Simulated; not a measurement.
## BP (F-43m):V_B-H1, thermodynamic levels from a 64-atom cell

Aim: at which Fermi levels does V_B-H1 in BP (F-43m) change its charge? The model is a cell of 64 host atoms with 1 B taken out and 1 H put in.

Main program and level: unnamed code; place-levels on r2SCAN runs: charge-transition levels and formation energies with image-charge correction and potential alignment at the atomic sites.

## Step 1: The starting structure

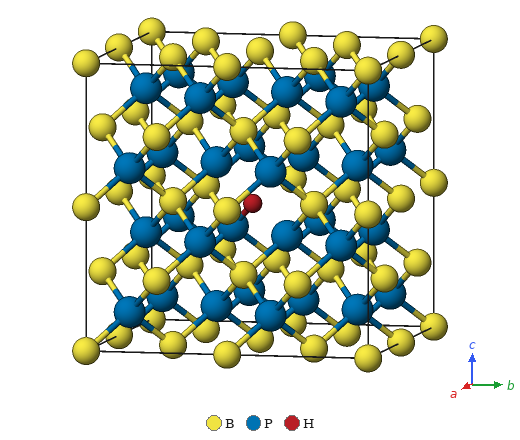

The cell as given, slightly off an axis (boron yellow, phosphorus blue, hydrogen red). Bonds to atoms that aren't drawn are left out. Some periodic images of atoms are drawn too.

The cell holds 64 atoms: 31 B, 32 P and 1 H. Its edges and angles: a = 9.073 Å, b = 9.073 Å, c = 9.073 Å, α = 90.0°, β = 90.0°, γ = 90.0°. It derives from BP (space group F-43m). Nearest the centre at fractional (0.500, 0.500, 0.500): H64 at 0.53 Å, P8 at 1.96 Å, P46 at 1.96 Å, P31 at 1.96 Å, P53 at 1.96 Å, B57 at 3.21 Å, B58 at 3.21 Å, B59 at 3.21 Å.

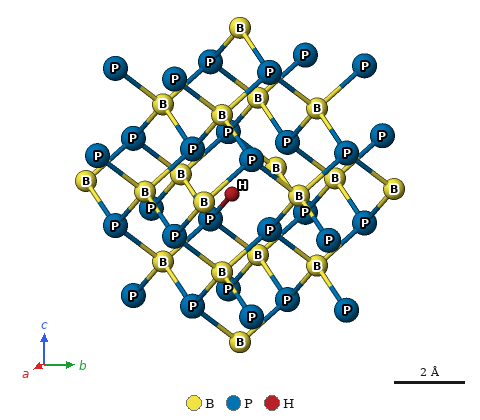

The atoms within 5 Å of the centre.

Structure file:

```xyz
64
Lattice="9.0728 0.0000 0.0000 0.0000 0.0000 -9.0728 0.0000 9.0728 0.0000" Properties=species:S:1:pos:R:3 pbc="T T T"
B     0.0000    0.0000    0.0000
B     0.0000    2.2682   -2.2682
B     2.2682    2.2682    0.0000
B     2.2682    0.0000   -2.2682
P     1.1341    3.4023   -1.1341
P     1.1341    1.1341   -3.4023
P     3.4023    1.1341   -1.1341
P     3.4023    3.4023   -3.4023
B     0.0000    4.5364    0.0000
B     0.0000    6.8046   -2.2682
B     2.2682    6.8046    0.0000
B     2.2682    4.5364   -2.2682
P     1.1341    7.9387   -1.1341
P     1.1341    5.6705   -3.4023
P     3.4023    5.6705   -1.1341
P     3.4023    7.9387   -3.4023
B     0.0000    0.0000   -4.5364
B     0.0000    2.2682   -6.8046
B     2.2682    2.2682   -4.5364
B     2.2682    0.0000   -6.8046
P     1.1341    3.4023   -5.6705
P     1.1341    1.1341   -7.9387
P     3.4023    1.1341   -5.6705
P     3.4023    3.4023   -7.9387
B     0.0000    4.5364   -4.5364
B     0.0000    6.8046   -6.8046
B     2.2682    6.8046   -4.5364
B     2.2682    4.5364   -6.8046
P     1.1341    7.9387   -5.6705
P     1.1341    5.6705   -7.9387
P     3.4023    5.6705   -5.6705
P     3.4023    7.9387   -7.9387
B     4.5364    0.0000    0.0000
B     4.5364    2.2682   -2.2682
B     6.8046    2.2682    0.0000
B     6.8046    0.0000   -2.2682
P     5.6705    3.4023   -1.1341
P     5.6705    1.1341   -3.4023
P     7.9387    1.1341   -1.1341
P     7.9387    3.4023   -3.4023
B     4.5364    4.5364    0.0000
B     4.5364    6.8046   -2.2682
B     6.8046    6.8046    0.0000
B     6.8046    4.5364   -2.2682
P     5.6705    7.9387   -1.1341
P     5.6705    5.6705   -3.4023
P     7.9387    5.6705   -1.1341
P     7.9387    7.9387   -3.4023
B     4.5364    0.0000   -4.5364
B     4.5364    2.2682   -6.8046
B     6.8046    2.2682   -4.5364
B     6.8046    0.0000   -6.8046
P     5.6705    3.4023   -5.6705
P     5.6705    1.1341   -7.9387
P     7.9387    1.1341   -5.6705
P     7.9387    3.4023   -7.9387
B     4.5364    6.8046   -6.8046
B     6.8046    6.8046   -4.5364
B     6.8046    4.5364   -6.8046
P     5.6705    7.9387   -5.6705
P     5.6705    5.6705   -7.9387
P     7.9387    5.6705   -5.6705
P     7.9387    7.9387   -7.9387
H     4.2309    4.2309   -4.2309
```

The host's dielectric constants go in as inputs: 9.30 for the electrons alone, 9.45 with the ions, computed on the host (DFPT, PBEsol, on the LDA cell), and a cell off the functional's own equilibrium shifts the ionic part.

The cell's shortest repeat is 9.1 Å.

## Step 2: What was run first

A transition level is the Fermi level at which two charge states cost the same, so each charge needs its own total energy, at its own relaxed structure.

Random displacements of about 0.05 Å break the site symmetry at the start, so that the relaxation can reach a distorted minimum if there is one. Forces are taken at the zone centre alone. The cell holds 2 electrons more than the neutral one, with a uniform background that keeps it neutral on the whole.

The sampling was tested on the host first: at the k-points planned (1x1x1 Gamma-centred) its energy lies 0.108 eV an atom from the dense-mesh value, so the final energies take a denser sampling.

One of the inputs; charge, spin and start change from state to state.

The input, qm2.relax_smeared/input.yaml:

```yaml
crystal:
  lattice:
    - [4.53640391, 0.0, 0.0]
    - [0.0, 0.0, -4.53640391]
    - [0.0, 4.53640391, 0.0]
  atoms:
    - { symbol: B, position: [0.0, 0.0, 0.0] }
    - { symbol: B, position: [0.0, 0.5, 0.5] }
    - { symbol: B, position: [0.5, 0.0, 0.5] }
    - { symbol: B, position: [0.5, 0.5, 0.0] }
    - { symbol: P, position: [0.25, 0.25, 0.75] }
    - { symbol: P, position: [0.25, 0.75, 0.25] }
    - { symbol: P, position: [0.75, 0.25, 0.25] }
    - { symbol: P, position: [0.75, 0.75, 0.75] }
  supercell: [2, 2, 2]
  defects:
    - { vacancy: 56 }
    - { interstitial: { symbol: H, position: [0.466325, 0.466325, 0.466325] } }
total_charge: -2
basis:
  ecutwfc: 500
  xc_grid: 2
hamiltonian:
  xc: r2scan
kpoints:
  mp_grid: { grid: [1, 1, 1] }
scf:
  occupations: { method: fermi_dirac, width: 0.01 }
  max_iter: 80
output:
  forces: true
  charged_corrections:
    epsilon: 9.3
    static_epsilon: 9.45
    defect_position: [0.5, 0.5, 0.5]
relax:
  f_tol: 0.01
  max_steps: 80
  random_displacement: { amplitude: 0.05, seed: 3307 }
checkpoint:
  write: "../qm2.relax_smeared.run"
  compress: false
  write_wavefunctions: true
  write_every: 100000
```

On the command line:

```bash
$ dft run input.yaml --threads 4 --pin off --max-ram 7536MiB --backend cpu --events-out ev --progress --plain --runs-dir out
```

Defect states can disperse in a cell of this size, so the energy is taken again at a 2×2×2 shifted mesh, on the relaxed structure.

The run of this state that the levels use, under r2SCAN:

The input, qm2.point/input.yaml:

```yaml
crystal:
  checkpoint: "../qm2.relax_smeared.run"
  host: checkpoint
total_charge: -2
basis:
  ecutwfc: 500
  xc_grid: 2
hamiltonian:
  xc: r2scan
kpoints:
  mp_grid: { grid: [2, 2, 2], shift: [0.5, 0.5, 0.5] }
scf:
  occupations: { method: fermi_dirac, width: 0.01 }
  max_iter: 80
output:
  forces: true
  eigenvalues: true
  charged_corrections:
    epsilon: 9.3
    static_epsilon: 9.45
    defect_position: [0.5, 0.5, 0.5]
  eigenstates: { localisation: true }
  populations: true
checkpoint:
  read: "../qm2.relax_smeared.run"
  write: "../qm2.point.run"
  compress: false
  write_wavefunctions: false
  write_every: 100000
```

Relaxations under r2SCAN at the zone centre alone; times on 4 threads of Arm Neoverse V2, shared host:

```tsv
charge	moment (μB)	occupations	outcome	steps	largest displacement against the far atoms (Å)	time
−2	0	fermi-dirac	converged	7	0.16	41 s
0	0	fermi-dirac	converged	36	0.48	3.6 min
−2	2	fermi-dirac	converged	19	0.68	5.1 min
0	2	fermi-dirac	converged	5	0.22	83 s
```

Single points under r2SCAN at a 2×2×2 shifted mesh; times on 4 threads of Arm Neoverse V2, shared host:

```tsv
charge	moment (μB)	occupations	outcome	time
−2	0	fermi-dirac	converged	59 s
0	0	fermi-dirac	converged	69 s
−2	2	fermi-dirac	converged	2.1 min
0	2	fermi-dirac	converged	2.9 min
```

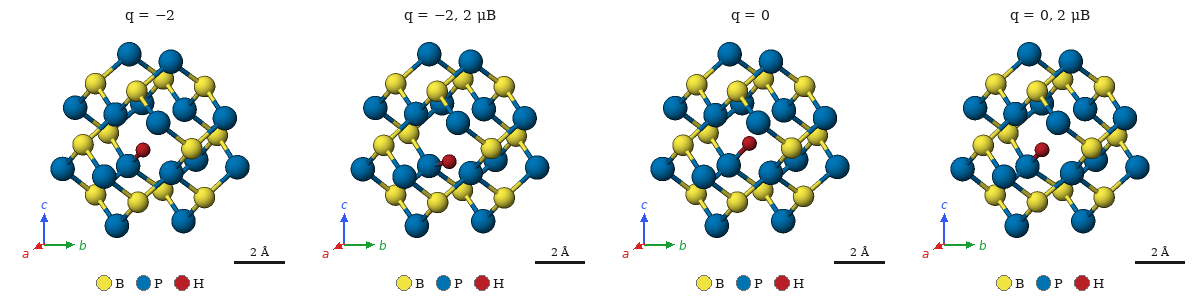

The structures near the centre after relaxation with r2SCAN, by charge.

Distances (Å) from the ideal centre to the nearest atoms after relaxation with r2SCAN:

```tsv
charge	moment (μB)	1.	2.	3.	4.	5.	6.
−2	0	H 0.69	P 2.01	P 2.03	P 2.03	P 2.08	B 3.22
−2	2	H 0.86	P 1.98	P 2.01	P 2.03	P 2.03	B 3.19
0	0	H 0.81	P 1.98	P 2.05	P 2.05	P 2.07	B 3.15
0	2	H 0.74	P 2.06	P 2.07	P 2.07	P 2.12	B 3.20
```

## Step 3: Placing the levels, r2SCAN

A charged cell interacts with its images and the background, and its potential has another zero than the host's. place-levels removes the first by a point-charge model, screened by the static dielectric constant since the ions have relaxed around the charge, and the second by comparing potentials at atoms far from the defect.

The host is a run of the defect-free crystal in the same cutoffs, grids and k-points, so that basis and sampling errors cancel in part in the differences. The host is run in a cell of 8 atoms on a matching mesh. Its band edges are searched through the zone by a band path, so the gap is smaller than, or equal to, that on the mesh. Chemical potentials are energies per atom of B (alpha-rhombohedral (B12)) and H (H2 molecule), run with the same functional and cutoff.

The input, levels.point.yaml:

```yaml
host:
  run: host.point.run
states: [qm2.point.run, q0.point.run, qm2_M2.point.run, q0_M2.point.run]
geometry_from:
  qm2.point.run: qm2.relax_smeared.run
  q0.point.run: q0.relax_smeared.run
  qm2_M2.point.run: qm2_M2.relax_smeared.run
  q0_M2.point.run: q0_M2.relax_smeared.run
chemical_potentials:
  B:
    energy: -156.553983
    dataset: "<sha256 of the dataset>"
  H:
    energy: -15.945667
    dataset: "<sha256 of the dataset>"
epsilon: 9.3
static_epsilon: 9.45
vertical:
  - { from: qm2.point.run, to: qm2.point_neutral.run }
  - { from: qm2_M2.point.run, to: qm2_M2.point_neutral.run }
```

On the command line:

```bash
$ dft place-levels levels.point.yaml -- --threads 4 --pin off --max-ram 7536MiB
```

Numbers of over 12 decimals in the logs are rounded to 6 here.

What it wrote:

```text
[... repeated set-up lines and file paths are left out, and long positions are rounded to six places ...]
(0/-2) 0.971 eV above the valence edge, 0.440 eV under the conduction edge
formation energy of charge 0: +3.944 eV with the Fermi level at the valence edge
formation energy of charge -2: +5.885 eV with the Fermi level at the valence edge
vertical -2 to 0: no energy, since no alignment is typed
  the change from vertical[0].from (qm2.point.run) to vertical[0].to (qm2.point_neutral.run): by its potential at epsilon 9.3 it stands at 0.551 0.553 0.559, with an rms radius of about 3.3 Å (1.9 1.9 1.9 Å across the planes of the cell's vectors); [...]
vertical -2 to 0: no energy, since no alignment is typed
  the change from vertical[1].from (qm2_M2.point.run) to vertical[1].to (qm2_M2.point_neutral.run): by its potential at epsilon 9.3 it stands at 0.520 0.520 0.519, with an rms radius of about 5.1 Å (2.9 2.9 3.0 Å across the planes of the cell's vectors); [...]
  edges by r2scan, gap 1.410 eV; the host is sampled to repeats of 25.66 Å
  the defect's cells are sampled to repeats of 25.66 Å, like sampling
  charge 0: +0.000 eV for its dipole among its images, +0.000 omitted
  charge -2: -29168.9856 eV with its correction of +1.056 eV, at epsilon 9.45, aligned at sites: -0.0515 eV, mean over 35 atomic sites at or beyond 4.54 Å from the defect at [0.5000, 0.5000, 0.5000], with +0.000000 for the charge's moments and without [...]
  charge 0: states[1] (q0.point.run) stands 0.094 eV higher, with a moment of 0.00 μB against 2.00
  charge -2: states[2] (qm2_M2.point.run) stands 1.077 eV higher, with a moment of 2.00 μB against 0.00
  states[2] (qm2_M2.point.run): levels filled in part (TS 0.001 eV): its energy is of no whole electron's
  of states[3] (q0_M2.point.run): stability_check_not_made
  of states[0] (qm2.point.run): it parts from the run at its places by a charge that spreads by about 1.9 Å along one vector (1.6 Å or more is wide), by its potential at epsilon 9.3, taken for that of held ions (one typed too small widens it), where the cell [...]
  of states[1] (q0.point.run): its sublattices stand up to 0.0031 Å off the host's, which by the two runs' forces adds about +0.01 eV to its energy against the host's, and moves the band edges: relax the crystal first, and build the cells on it; [...]
  of states[2] (qm2_M2.point.run): it parts from the run at its places by a charge that spreads by about 3 Å along one vector (1.6 Å or more is wide), by its potential at epsilon 9.3, taken for that of held ions (one typed too small widens it), where the cell [...]
  of vertical[0].from (qm2.point.run): it parts from the run at its places by a charge that spreads by about 1.9 Å along one vector (1.6 Å or more is wide), by its potential at epsilon 9.3, taken for that of held ions (one typed too small widens it), where [...]
  vertical[0].to (qm2.point_neutral.run): levels filled in part (TS 0.012 eV): its energy is of no whole electron's
  vertical[1].from (qm2_M2.point.run): levels filled in part (TS 0.001 eV): its energy is of no whole electron's
  of vertical[1].from (qm2_M2.point.run): its displacements don't fall off away from the defect: farther atoms stand 0.012 Å off the host's places. [...]
  vertical[1].to (qm2_M2.point_neutral.run): levels filled in part (TS 0.004 eV): its energy is of no whole electron's
  of vertical[1].to (qm2_M2.point_neutral.run): its displacements don't fall off away from the defect: farther atoms stand 0.012 Å off the host's places. [...]
```

It took 0.32 s on 4 threads of Arm Neoverse V2, shared host.

Levels between the charges placed, in eV above the valence top:

```tsv
	gap (eV)	(0/−2)
r2SCAN	1.41	0.97
```

Corrections by state:

```tsv
charge	moment (μB)	image terms and alignment (eV)	band filling (eV)	ε used	over the lowest of its charge, as the program ranks them, band filling apart (eV)
0	2.0	0.000	-	-	0.000
−2	0.0	1.056	-	9.45	0.000
0	0.0	0.000	-	-	0.094
−2	2.0	0.976	-	9.45	1.077
```

The charged structures listed were also run neutral, and place-levels reads from each pair, by the potential or the spins, how wide the charge is by which they differ; that can be the carrier of either run.

```tsv
charge	rms radius (Å)	spread where it is widest against the cell (Å)	wide from (Å)	reading
−2	3.3	1.95	1.57	wide
```

The neutral runs of these pairs need not share the spin of the lowest neutral state, and very wide values only mean spread over the cell.

From the program's caveats on the states, each cut to its opening words:

- charge 0 (2 μB), −2 (2 μB): flagged: stability check not made
- charge −2: it parts from the run at its places by a charge that spreads by about 1.9 Å along one vector (1.6 Å or more is wide), by its potential at epsilon 9.3, taken [...]
- charge −2: its alignment with the host at atomic sites is doubtful: the mean over the far sites moves by -0.0918 eV from their farther parts to their nearer, more than [...]
- charge 0: its sublattices stand up to 0.0031 Å off the host's, which by the two runs' forces adds about +0.01 eV to its energy against the host's, and moves the band [...]
- charge 0, −2 (2 μB): its displacements don't fall off away from the defect: farther atoms stand 0.012 Å off the host's places
- charge −2 (2 μB): it parts from the run at its places by a charge that spreads by about 3 Å along one vector (1.6 Å or more is wide), by its potential at epsilon 9.3, taken for [...]
- charge −2 (2 μB): its alignment with the host at atomic sites is doubtful: the mean over the far sites moves by -0.0728 eV from their farther parts to their nearer, more than [...]
- charge −2 (2 μB): the host's ions (past the first shell or, of a walk that freed a part, those that it held) aren't shown at rest: they stand up to 0.037 Å off their sites, 1.22 [...]
- charge −2 (2 μB): its moments are held at its close (magnetization.spin_locking), by a field of 0.649 eV a Bohr magneton, and its energy and levels are of the state that this [...]

The host's formation energy from the elements is -0.484 eV per atom; it sets how far the chemical potentials can move.

Limit set by the element alone; other compounds of these elements are not counted. Chemical potentials from the elements' reference states: B 0.00 eV, P -0.97 eV, H 0.00 eV. Formation energy by charge state (B-rich; gap 1.41 eV):

```tsv
charge	at valence top (eV)	at conduction bottom (eV)	correction included (eV)
0	3.94	3.94	0.00
−2	5.89	3.06	1.06
```

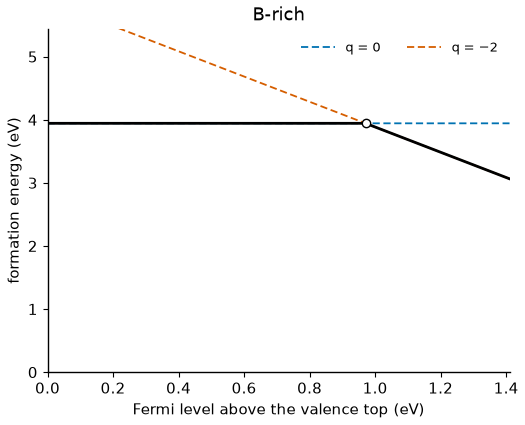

Formation energy against Fermi level; the thick line follows the lowest charge state and circles mark the transition levels.

Limit set by the element alone; other compounds of these elements are not counted. Chemical potentials from the elements' reference states: P 0.00 eV, B -0.97 eV, H 0.00 eV. Formation energies (P-rich), with the Fermi level at the valence top and at the conduction bottom (gap 1.41 eV):

```tsv
charge	at valence top (eV)	at conduction bottom (eV)	correction included (eV)
0	2.97	2.97	0.00
−2	4.92	2.10	1.06
```

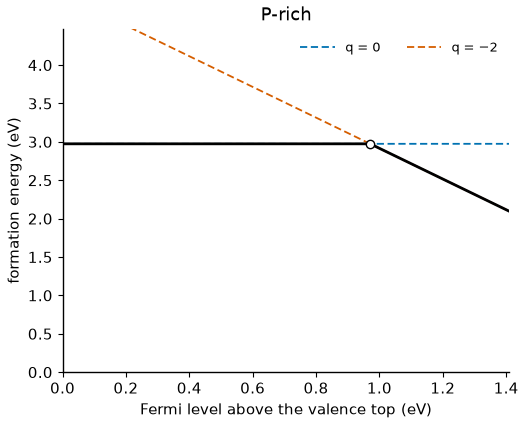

Formation energy against Fermi level; the thick line follows the lowest charge state and circles mark the transition levels.

## Step 4: What came out

| Property | Result |
| --- | --- |
| gap of the host | 1.41 eV (r2SCAN) |
| level (0/minus 2) | 0.97 eV above the valence top |
| lowest of the charges placed, just above the valence top (0.02 eV) | 0 |
| lowest of the charges placed, just below the conduction bottom (0.02 eV) | −2 |
| lowest formation energy at mid-gap of the charges run, B-rich | 3.94 eV |
| lowest formation energy at mid-gap of the charges run, P-rich | 2.97 eV |

**Reading.** Of the charges placed (−2 and 0), the lowest changes at 0.97 eV (0/−2) above the valence top, in a gap of 1.41 eV. (0/−2) lies nearer to a band edge than the share of the finite-size correction in it (0.53 eV), and that correction holds for a localised charge alone. Charge −1 is missing from the list. Charges above 0 and below −2 were not placed, so these runs say nothing of levels that involve them. States placed: 0 at 2 μB and 0 μB; −2 at 0 μB and 2 μB. Other spin states or structures, where not listed, weren't placed. H is taken at its element; compounds, which aren't counted here, bound the chemical potentials and would shift these formation energies. The program doubts the alignment of potentials for at least one state, a sign that the cell is small. What this leaves open: r2SCAN makes the gap too small and tends to spread out bound carriers; force components of up to 0.45 eV/Å remain in a run at the final settings.

[Logs are printed without paths, hosts, clocks, repeated set-up lines and the standing remarks that a program may print on its own settings, such as how far it seeks lower states.]

[Hosts, paths, dates, database ids (printed as entryN), source tags and the programs' standing remarks are cut or masked in the printed files.]

[Where a table of states has a column of steps, it counts the stored structures, which are thinned; the runs took as many ionic steps or more.]

[A defect's name tells the site on which it was built; relaxed atoms can leave that site.]

[For some hosts the program warned that the k-mesh of the response run may be too coarse for force constants and the static dielectric constant; such warnings are not shown here.]
